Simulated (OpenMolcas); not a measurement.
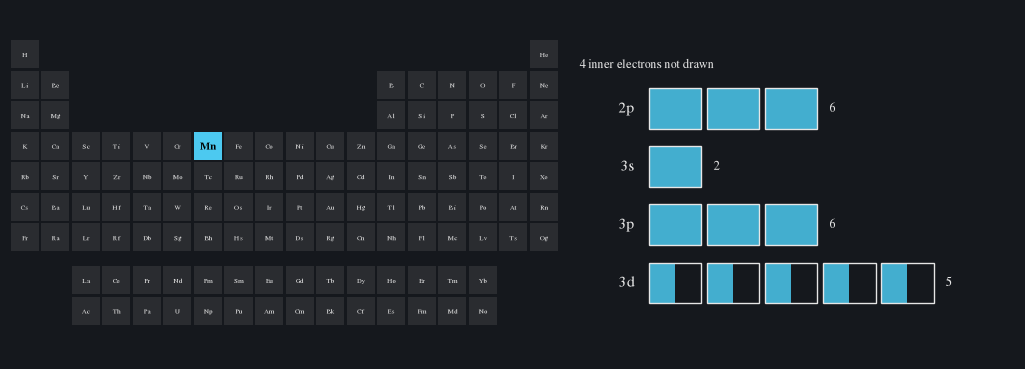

*Left, the place of manganese in the periodic table; right, the outer shells of the leading configuration of the lowest level: a box for each of the 2l + 1 orbitals, shaded by the share of the shell that is filled, with the electron count at the right.*

## Mn²⁺: multiconfigurational calculation (part 1 of 2)

System: Mn²⁺, among 4 point charges of −3 e at 1.72 Å, tetrahedron (Td), whose field is part of the energies.
Method: state-averaged CASSCF, active space 5 electrons in the shell 3d, basis ANO-RCC-VDZP, DKH2 scalar Hamiltonian, spin-orbit coupling by RASSI with atomic mean-field integrals (OpenMolcas).

**Input file**
```
&GATEWAY
Coord
1

Mn 0.0 0.0 0.0
Basis=ANO-RCC-VDZP
Group=NoSym
NoMove
AngMom=0.0 0.0 0.0
AMFI
XField
4 Angstrom 0
0.993042 0.993042 0.993042 -3.000000
0.993042 -0.993042 -0.993042 -3.000000
-0.993042 0.993042 -0.993042 -3.000000
-0.993042 -0.993042 0.993042 -3.000000
&SEWARD
&RASSCF
FileOrb=start.orb
Symmetry=1
Spin=6
nActEl=5 0 0
Inactive=9
Ras2=5
CIRoot=1 1 1
SDav=1
CIMx=300
Iter=120 100
PrWF=0.3
OrbListing=Nothing
MaxOrb=0
SupSym
1
10 10 11 12 13 14 23 24 25 26 27
>>> COPY $Project.JobIph JOB001
&RASSCF
FileOrb=start.orb
Symmetry=1
Spin=4
nActEl=5 0 0
Inactive=9
Ras2=5
CIRoot=24 24 1
SDav=24
CIMx=300
Iter=120 100
PrWF=0.3
OrbListing=Nothing
MaxOrb=0
SupSym
1
10 10 11 12 13 14 23 24 25 26 27
>>> COPY $Project.JobIph JOB002
&RASSCF
FileOrb=start.orb
Symmetry=1
Spin=2
nActEl=5 0 0
Inactive=9
Ras2=5
CIRoot=75 75 1
SDav=75
CIMx=300
Iter=120 100
PrWF=0.3
OrbListing=Nothing
MaxOrb=0
SupSym
1
10 10 11 12 13 14 23 24 25 26 27
>>> COPY $Project.JobIph JOB003
&RASSI
NrOfJobIphs=3 1 24 75
1
1 2 3 4 5 6 7 8 9 10 11 12 13 14 15 16 17 18 19 20 21 22 23 24
1 2 3 4 5 6 7 8 9 10 11 12 13 14 15 16 17 18 19 20 21 22 23 24 25 26 27
28 29 30 31 32 33 34 35 36 37 38 39 40 41 42 43 44 45 46 47 48 49 50 51
52 53 54 55 56 57 58 59 60 61 62 63 64 65 66 67 68 69 70 71 72 73 74 75
IphNames
JOB001
JOB002
JOB003
EJob
SpinOrbit
DIPRint=1.0
SOCoupling=1000.0
Subsets=2
Property=9
'ANGMOM' 1 'ANGMOM' 2 'ANGMOM' 3 'MLTPL  1' 1 'MLTPL  1' 2 'MLTPL  1' 3
'AMFI' 1 'AMFI' 2 'AMFI' 3
SOProperty=3
'ANGMOM' 1 'ANGMOM' 2 'ANGMOM' 3
```

The file start.orb holds starting orbitals from an earlier step. A driver script formed the levels outside the program, from RASSI's spin-orbit matrix and the active-space energies, averaged over the components of each term or state.

Hardware: 1 thread of Intel Xeon @ 2.50GHz (Skylake/Cascade Lake), 12 GiB of memory available, shared host.

Command:
```bash
OMP_NUM_THREADS=1 MOLCAS_MEM=1689 MOLCAS_PROJECT=a pymolcas a.inp > a.log  # once for each step of the input, in one work folder
```

**Log (extracts)**
```
--- SEWARD ---
Basis set label: MN.ANO-RCC...5S4P2D1F.

      Electronic valence basis set:
      ------------------
      Associated Effective Charge  25.000000 au
      Associated Actual Charge     25.000000 au
      Nuclear Model: Point charge

      Shell  nPrim  nBasis  Cartesian Spherical Contaminant
         s      21       5        X
         p      15       4        X
         d      10       2                 X
         f       6       1                 X
                  Relativistic Douglas-Kroll-Hess integrals:
                    - DKH order of Hamiltonian: 2
                    - DKH order of Properties : 0
                  Atomic mean-field integrals
--- RASSCF ---
Wave function specifications:
      -----------------------------

      Number of closed shell electrons          18
      Number of electrons in active shells       5
      Max number of holes in RAS1 space          0
      Max nr of electrons in RAS3 space          0
      Number of inactive orbitals                9
      Number of active orbitals                  5
      Number of secondary orbitals              20
      Spin quantum number                      2.5
      State symmetry                             1
Orbital specifications:
      -----------------------

      Symmetry species                           1
                                                 a
      Frozen orbitals                            0
      Inactive orbitals                          9
      Active orbitals                            5
      RAS1 orbitals                              0
      RAS2 orbitals                              5
      RAS3 orbitals                              0
      Secondary orbitals                        20
      Deleted orbitals                           0
      Number of basis functions                 34
      Number of CSFs                             1
      Number of root(s) required                 1
      Iter CI   SX   CI       RASSCF       Energy    max ROT     max BLB   max BLB  Level Ln srch  Step   QN
          iter iter root      energy       change     param      element    value   shift minimum  type update
 Nr of preliminary CI iterations:   1
      Total energies have been shifted. Add                -1000.00 au
        1   1    6    1  -163.99392062    0.00E+00  -8.03E-02   11  24 1  9.33E-02*  0.00   0.00    SX    NO
        2   1    6    1  -164.00485364   -1.09E-02* -6.44E-02    8  21 1  1.01E-01*  0.00   0.00    SX    NO
        3   1    6    1  -164.00589901   -1.05E-03*  4.65E-02    9  22 1 -9.10E-02*  0.00   0.00    SX    NO
        4   1    6    1  -164.00751890   -1.62E-03*  4.61E-02    9  22 1  8.44E-02*  0.00   0.00    SX    NO
        5   1    6    1  -164.00789333   -3.74E-04* -2.06E-02    9  22 1 -7.89E-02*  0.00   0.51    LS   YES
        6   1    5    1  -164.01374141   -5.85E-03*  2.37E-03    9  22 1 -5.44E-03*  0.00   1.10    QN   YES
        7   1    4    1  -164.01378832   -4.69E-05*  1.67E-04    8  21 1  4.06E-04*  0.00   0.96    QN   YES
        8   1    4    1  -164.01378846   -1.40E-07* -3.01E-05   14  27 1 -2.64E-05   0.00   1.11    QN   YES
        9   1    3    1  -164.01378847   -3.48E-09   3.19E-06    9  22 1 -5.05E-06   0.00   1.09    QN   YES
      Convergence after  9 iterations
       10   1    3    1  -164.01378847   -5.62E-11   3.19E-06    9  22 1 -1.19E-06   0.00   1.09    QN   YES
      Natural orbitals and occupation numbers for root  1
      sym 1:   1.000000   1.000000   1.000000   1.000000   1.000000
::    RASSCF root number  1 Total energy:  -1164.01378847
--- RASSCF ---
Wave function specifications:
      -----------------------------

      Number of closed shell electrons          18
      Number of electrons in active shells       5
      Max number of holes in RAS1 space          0
      Max nr of electrons in RAS3 space          0
      Number of inactive orbitals                9
      Number of active orbitals                  5
      Number of secondary orbitals              20
      Spin quantum number                      1.5
      State symmetry                             1
Orbital specifications:
      -----------------------

      Symmetry species                           1
                                                 a
      Frozen orbitals                            0
      Inactive orbitals                          9
      Active orbitals                            5
      RAS1 orbitals                              0
      RAS2 orbitals                              5
      RAS3 orbitals                              0
      Secondary orbitals                        20
      Deleted orbitals                           0
      Number of basis functions                 34
      Number of CSFs                            24
      Number of root(s) required                24
      Iter CI   SX   CI       RASSCF       Energy    max ROT     max BLB   max BLB  Level Ln srch  Step   QN
          iter iter root      energy       change     param      element    value   shift minimum  type update
 Nr of preliminary CI iterations:   1
      Total energies have been shifted. Add                -1000.00 au
        1   1    3    0  -163.83201962    0.00E+00   2.24E-02   10  23 1 -2.45E-02*  0.00   0.00    SX    NO
        2   1    6    0  -163.83276532   -7.46E-04* -1.69E-02    7  22 1 -3.57E-02*  0.00   0.00    SX    NO
        3   1    6    0  -163.83287704   -1.12E-04*  1.68E-02    7  22 1  2.88E-02*  0.00   0.00    SX    NO
        4   1    6    0  -163.83292547   -4.84E-05* -1.60E-02    7  22 1 -2.85E-02*  0.00   0.00    SX    NO
        5   1    6    0  -163.83300335   -7.79E-05* -7.54E-03    7  22 1  2.71E-02*  0.00   0.51    LS   YES
        6   1    5    0  -163.83368167   -6.78E-04*  2.25E-04    7  22 1  9.35E-04*  0.00   1.03    QN   YES
        7   1    4    0  -163.83368234   -6.79E-07*  2.63E-06    7  22 1  1.71E-05   0.00   1.01    QN   YES
        8   1    2    0  -163.83368234   -1.21E-10  -4.97E-07    7  22 1  9.46E-07   0.00   1.04    QN   YES
      Convergence after  8 iterations
        9   1    2    0  -163.83368234   -6.82E-13  -4.97E-07   14  27 1  1.25E-07   0.00   1.04    QN   YES
      Natural orbitals and occupation numbers for root  1
      sym 1:   0.985904   0.309271   1.705189   0.764674   1.234961
      Natural orbitals and occupation numbers for root  2
      sym 1:   0.719590   0.991820   1.662726   0.348356   1.277507
      Natural orbitals and occupation numbers for root  3
      sym 1:   0.124803   0.988339   1.060391   0.948890   1.877577
::    RASSCF root number  1 Total energy:  -1163.90035206
::    RASSCF root number  2 Total energy:  -1163.90035206
::    RASSCF root number  3 Total energy:  -1163.90035206
::    RASSCF root number  4 Total energy:  -1163.87954382
::    RASSCF root number  5 Total energy:  -1163.87954382
::    RASSCF root number  6 Total energy:  -1163.87954382
::    RASSCF root number  7 Total energy:  -1163.87423471
::    RASSCF root number  8 Total energy:  -1163.87305752
::    RASSCF root number  9 Total energy:  -1163.87305752
::    RASSCF root number 10 Total energy:  -1163.84437206
::    RASSCF root number 11 Total energy:  -1163.84437206
::    RASSCF root number 12 Total energy:  -1163.84437206
::    RASSCF root number 13 Total energy:  -1163.83907337
::    RASSCF root number 14 Total energy:  -1163.83907337
::    RASSCF root number 15 Total energy:  -1163.82367079
::    RASSCF root number 16 Total energy:  -1163.82367079
::    RASSCF root number 17 Total energy:  -1163.82367079
::    RASSCF root number 18 Total energy:  -1163.78745978
::    RASSCF root number 19 Total energy:  -1163.76755227
::    RASSCF root number 20 Total energy:  -1163.76755227
::    RASSCF root number 21 Total energy:  -1163.76755227
::    RASSCF root number 22 Total energy:  -1163.75864900
::    RASSCF root number 23 Total energy:  -1163.75864900
::    RASSCF root number 24 Total energy:  -1163.75864900
--- RASSCF ---
Wave function specifications:
      -----------------------------

      Number of closed shell electrons          18
      Number of electrons in active shells       5
      Max number of holes in RAS1 space          0
      Max nr of electrons in RAS3 space          0
      Number of inactive orbitals                9
      Number of active orbitals                  5
      Number of secondary orbitals              20
      Spin quantum number                      0.5
      State symmetry                             1
Orbital specifications:
      -----------------------

      Symmetry species                           1
                                                 a
      Frozen orbitals                            0
      Inactive orbitals                          9
      Active orbitals                            5
      RAS1 orbitals                              0
      RAS2 orbitals                              5
      RAS3 orbitals                              0
      Secondary orbitals                        20
      Deleted orbitals                           0
      Number of basis functions                 34
      Number of CSFs                            75
      Number of root(s) required                75
      Iter CI   SX   CI       RASSCF       Energy    max ROT     max BLB   max BLB  Level Ln srch  Step   QN
          iter iter root      energy       change     param      element    value   shift minimum  type update
 Nr of preliminary CI iterations:   1
      Total energies have been shifted. Add                -1000.00 au
        1   1    4    0  -163.72660658    0.00E+00   1.27E-02   13  26 1 -1.42E-02*  0.00   0.00    SX    NO
        2   1    6    0  -163.72686534   -2.59E-04* -8.31E-03    9  22 1 -2.12E-02*  0.00   0.00    SX    NO
        3   1    6    0  -163.72689560   -3.03E-05*  8.34E-03    9  22 1  1.73E-02*  0.00   0.00    SX    NO
        4   1    6    0  -163.72691039   -1.48E-05*  7.97E-03    9  22 1 -1.73E-02*  0.00   0.00    SX    NO
        5   1    6    0  -163.72693120   -2.08E-05* -3.84E-03    9  22 1  1.66E-02*  0.00   0.51    LS   YES
        6   1    4    0  -163.72718937   -2.58E-04*  8.05E-05    9  22 1  3.34E-04*  0.00   1.02    QN   YES
        7   1    3    0  -163.72718947   -9.98E-08* -1.39E-06   13  26 1 -2.09E-06   0.00   1.01    QN   YES
        8   1    2    0  -163.72718947   -1.36E-11   1.49E-07    6  15 1  4.45E-07   0.00   1.12    QN   YES
      Convergence after  8 iterations
        9   1    2    0  -163.72718947    9.09E-13   1.49E-07    6  29 1 -2.47E-08   0.00   1.12    QN   YES
      Natural orbitals and occupation numbers for root  1
      sym 1:   1.888800   0.124596   1.909102   0.974685   0.102816
      Natural orbitals and occupation numbers for root  2
      sym 1:   1.889652   0.119211   1.910884   0.100865   0.979388
      Natural orbitals and occupation numbers for root  3
      sym 1:   1.821537   0.160650   1.936747   0.917324   0.163742
::    RASSCF root number  1 Total energy:  -1163.85639073
::    RASSCF root number  2 Total energy:  -1163.85639073
::    RASSCF root number  3 Total energy:  -1163.85639073
::    RASSCF root number  4 Total energy:  -1163.83534416
::    RASSCF root number  5 Total energy:  -1163.83534416
::    RASSCF root number  6 Total energy:  -1163.83534416
::    RASSCF root number  7 Total energy:  -1163.83374791
::    RASSCF root number  8 Total energy:  -1163.82678849
::    RASSCF root number  9 Total energy:  -1163.82678849
::    RASSCF root number 10 Total energy:  -1163.82678849
::    RASSCF root number 11 Total energy:  -1163.81957293
::    RASSCF root number 12 Total energy:  -1163.81957293
::    RASSCF root number 13 Total energy:  -1163.81494219
::    RASSCF root number 14 Total energy:  -1163.80136226
::    RASSCF root number 15 Total energy:  -1163.80136226
::    RASSCF root number 16 Total energy:  -1163.80136226
::    RASSCF root number 17 Total energy:  -1163.79658649
::    RASSCF root number 18 Total energy:  -1163.79658649
::    RASSCF root number 19 Total energy:  -1163.79276292
::    RASSCF root number 20 Total energy:  -1163.79276292
::    RASSCF root number 21 Total energy:  -1163.79276292
::    RASSCF root number 22 Total energy:  -1163.77927494
::    RASSCF root number 23 Total energy:  -1163.77927494
::    RASSCF root number 24 Total energy:  -1163.77927494
::    RASSCF root number 25 Total energy:  -1163.77078075
::    RASSCF root number 26 Total energy:  -1163.77078075
::    RASSCF root number 27 Total energy:  -1163.77078075
::    RASSCF root number 28 Total energy:  -1163.76781380
::    RASSCF root number 29 Total energy:  -1163.76781380
::    RASSCF root number 30 Total energy:  -1163.76563792
```

(Continued in part 2.) Outcome of the run: converged.

The OpenMolcas run behind this needed 44 s on one thread of Intel Xeon Platinum 8259CL (Skylake/Cascade Lake). The machine was shared, so the time is rough.
